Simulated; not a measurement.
**Run report: HfBe2, single-point calculation**

HfBe2 (P6/mmm, 3 atoms in the cell), computed with DFT PBE, scalar-relativistic, plane waves, PAW, no spin polarisation.

The structure derives from a Materials Project entry. Figures and captions count atoms from 1; the log counts them from 0 in places.

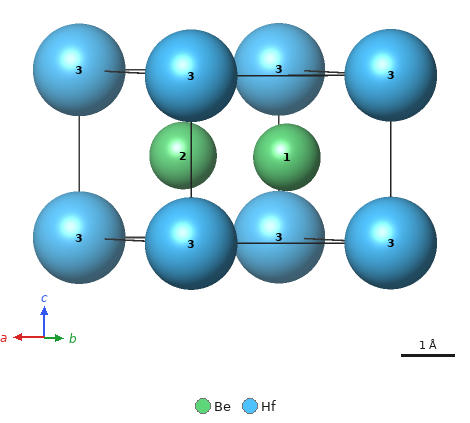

**Figure 1.** The structure (spheres-only view of the cell of the calculation, seen at an oblique angle; atoms are numbered from 1 in the order of the input). An atom can appear more than once, as a periodic image.

Input:
```yaml
crystal:
  lattice:
    - [3.7795017792, 0.0, 0.0]
    - [-1.8897508895, 3.2731445544, 0.0]
    - [0.0, 0.0, 3.169958575]
  atoms:
    - { symbol: Be, position: [0.3333333333, 0.6666666667, 0.5] }
    - { symbol: Be, position: [0.6666666667, 0.3333333333, 0.5] }
    - { symbol: Hf, position: [0.0, 0.0, 0.0] }
basis:
  ecutwfc: 420
  ecutrho_ratio: 4
kpoints:
  mp_grid: { grid: [10, 10, 10] }
hamiltonian:
  xc: pbe
scf:
  occupations: { method: gaussian, width: 0.05 }
output:
  forces: true
  stress: true
  eigenvalues: true
```

Hardware: 4 threads of AMD EPYC (Zen 3), 32 GiB of memory available, shared host.

Launched with:
```bash
dft run input.yaml --threads 4 --pin off --max-ram 9216MiB --backend cpu --events-out ev --progress --plain --runs-dir out
```

The program's output:
```
Engine: dft, x86_64-unknown-linux-gnu
Pseudopotentials: kind: paw
Pseudopotential: Be, paw, valence charge 2, recommended cutoff 420 eV (normal), Be.paw
Pseudopotential: Hf, paw, valence charge 26, recommended cutoff 420 eV (normal), Hf.paw
Functional definition: PBE
  parameter kappa = 0.804
  parameter beta = 0.06672455060314922
  exchange = pbe_x(kappa = kappa, mu = beta*pi^2/3)
  correlation = pbe_c(beta = beta)
Crystal: 3 atoms, lattice volume = 39.215 Å³
Basis set: ecut = 420 eV, 767 PW (Γ), exchange–correlation on 54×54×48 points (8 copies of the dense FFT grid, shifted against one another)
Bands: 19, of which v1, the nominal top of the filled ones, is band 15 counted from 1 (14 counted from 0)
Symmetry: 24 space group operations
Space group: P6/mmm (ITA 191), of the structure as read, at distance tolerance 3.4e-5 Å
k-points: 84 of 1000
Non-local potential: Be, projectors of the file, l = 0: 2, l = 1: 2, l = 2: 1
Non-local potential: Hf, projectors of the file, l = 0: 3, l = 1: 2, l = 2: 2, l = 3: 3
PAW form: soft (Blöchl's): semilocal exchange-correlation on the pseudo side does not see the compensation charge
PAW one-centre angular grid: Be, 110 points (default); XC on 64 Gauss nodes
PAW one-centre angular grid: Hf, 590 points (default); XC on 64 Gauss nodes
Initial density: superposition of atomic densities (neutral atoms: chi_scale 0, normalization atom), corrected by the library's trained network
Initial wavefunctions: pseudopotential atomic-orbital guess
Functional: x = pbe(κ = 0.804, μ = 0.2195149727645171), c = pbe(β = 0.06672455060314922)
SCF iter   1: F=—  HF=-15907.401587 eV  |F-HF|=—  |Δ(HF+E_count)|=         —  Δρ=5.16e-3  dr2=1.21e-2  ethr=1.77e-3  ⟨swp⟩=5.2  Hψ=6874  notcnv=0
preconditioner: auto → none  [metal: Δε(μ)=0.027 eV  Ē_g=16.302 eV  σ=0.050 eV  W_gap=0.30  n_scr=8 (ndim 8)  ℏωp=31.4 eV  f_vac=0.000  D(μ)=2.14/eV (n_scr^D=20)  sad-step TF]
SCF iter   2: F=—  HF=-15907.399912 eV  |F-HF|=—  |Δ(HF+E_count)|=   1.67e-3  Δρ=3.22e-3  dr2=4.87e-3  ethr=4.04e-5  ⟨swp⟩=1.0  Hψ=2269  notcnv=0
SCF iter   3: F=—  HF=-15907.399044 eV  |F-HF|=—  |Δ(HF+E_count)|=   8.69e-4  Δρ=8.93e-4  dr2=5.18e-4  ethr=1.62e-5  ⟨swp⟩=2.0  Hψ=2645  notcnv=0
SCF iter   4: F=—  HF=-15907.398708 eV  |F-HF|=—  |Δ(HF+E_count)|=   3.35e-4  Δρ=2.05e-4  dr2=6.80e-6  ethr=1.73e-6  ⟨swp⟩=2.0  Hψ=2838  notcnv=0
SCF iter   5: F=—  HF=-15907.398705 eV  |F-HF|=—  |Δ(HF+E_count)|=   3.49e-6  Δρ=3.09e-5  dr2=3.13e-7  ethr=2.27e-8  ⟨swp⟩=2.1  Hψ=2579  notcnv=0
SCF iter   6: F=-15907.398704 eV  HF=-15907.398705 eV  |F-HF|=9.60e-8  |Δ(HF+E_count)|=   9.95e-8  Δρ=1.15e-5  dr2=9.21e-8  ethr=3.33e-10  ⟨swp⟩=5.5  Hψ=6780  notcnv=0
SCF 1 converged in 6 iterations: F = -15907.398704 eV  dr2 = 9.21e-8
  greatest PAW one-centre occupation: 0.998 electrons in one spin orbital (limit 2), on the Hf atom at site 2 (counted from 0), in its partial waves of l = 0
```

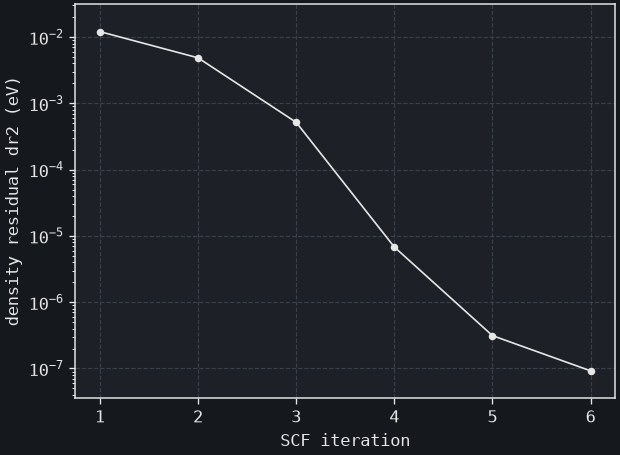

**Figure 2.** Convergence of the self-consistent field: density residual dr2 against the SCF iteration. The residual falls at every step.

```
SCF converged after 6 iterations
Free energy (F): -15907.398704 eV
Harris-Foulkes:  -15907.398705 eV  (|F-HF|=9.60e-8)
Internal energy: -15907.396261 eV  (E = F + TS)
E sigma→0 (E₀):  -15907.397483 eV
Entropy (-TS):   -0.002444 eV (-0.815 meV/atom)
Fermi energy:    13.517171 eV
--- Per-component energies (eV) ---
  E_band       = -73.098411
  E_kinetic    = 462.076718
  E_local      = -6195.911491  (includes V_loc(G=0)·N_el)
  E_nonlocal   = -1234.550165
  E_hartree    = 2890.606103
  E_xc         = -338.507064
  E_vxc        = -306.368168  (∫ρ·V_xc dr)
  E_paw        = -7046.625101  (= ΣΔE_a)
  E_vpaw       = 1420.460333  (= ΣTr[D̂ρ^β])
  E_aug_tail   = -0.000003  (compensation charges beyond the density's cutoff)
  E_ewald      = -4444.485257
  E_smearing   = -0.002444  (= −TS)
  E_closure    = -0.000000  (closes the sum)
  Σ components = -15907.398704   (vs F -15907.398704, Δ=0.00e0)
--- Forces (eV/Å), atoms counted from 1 ---
  atom   1  Be     0.00000000    -0.00000000     0.00000000
  atom   2  Be    -0.00000000     0.00000000     0.00000000
  atom   3  Hf    -0.00000000     0.00000000     0.00000000
  max |Σ_I F_I| component: 4.63e-18 eV/Å
--- Stress (GPa, compression-positive) ---
        0.265990       0.000000       0.000000
       -0.000000       0.265990       0.000000
        0.000000       0.000000       1.153427
  P = ⅓ Tr σ = 0.5618 GPa (5.618 kbar)
--- Band table (eV; the first three rows and the last of 84) ---
  k-point 0: bands = ["-47.7195", "-16.3866", "-16.3866", "-16.1125", "2.2810", "2.3053", "2.3201", "2.3201", "2.3271", "2.3271", "2.3636", "5.4829", "12.4944", "12.4944", "13.0995", "17.3473", "18.1045", "18.1045", "19.2011"]
  k-point 1: bands = ["-47.7176", "-16.3821", "-16.3821", "-16.1559", "2.2811", "2.3053", "2.3185", "2.3185", "2.3302", "2.3302", "2.3589", "5.6590", "12.6295", "12.6295", "13.0461", "16.9769", "16.9769", "17.1788", "19.6146"]
  k-point 2: bands = ["-47.7125", "-16.3703", "-16.3703", "-16.2681", "2.2813", "2.3055", "2.3144", "2.3144", "2.3382", "2.3382", "2.3473", "6.1631", "12.6280", "13.0320", "13.0320", "15.7097", "15.7097", "17.2706", "19.5485"]
  k-point 83: bands = ["-47.6955", "-16.5308", "-16.4242", "-16.4036", "2.2901", "2.2981", "2.3094", "2.3120", "2.3283", "2.3549", "2.3562", "9.7459", "10.2609", "12.3935", "12.5572", "12.8313", "16.9947", "19.2144", "20.5120"]
```

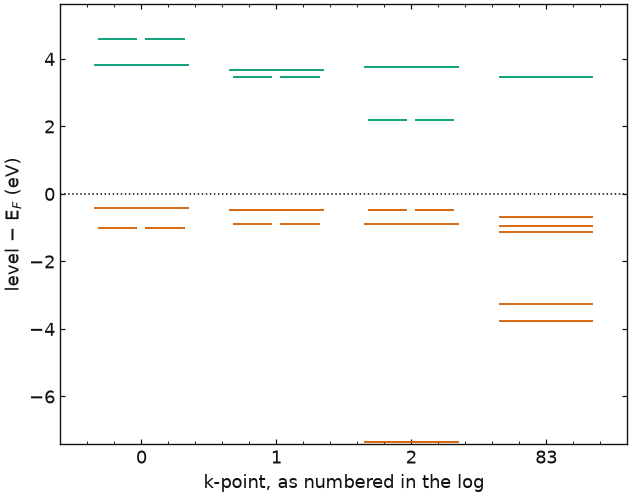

**Figure 3.** Kohn–Sham levels near the Fermi level (dotted) at the few k-points that the log prints; levels within 0.02 eV of each other stand side by side. The system is metallic on the full mesh.

Summary:

| quantity | value |
| --- | --- |
| outcome | converged |
| space group (tolerance 0.01 Å) | P6/mmm (191) |
| electrons treated | 30 |
| free energy | −15907.3987 eV |
| Fermi energy | 13.517 eV |
| gap on the k-point mesh | none (metallic) |
| pressure | 0.56 GPa |
| largest force (length of the vector) | under 0.001 eV/Å |
| wall time | 0.94 s (CPU time 3 s) |
| peak memory | 0.43 GiB |

Remarks:

Spin–orbit coupling is left out, which matters for Hf.
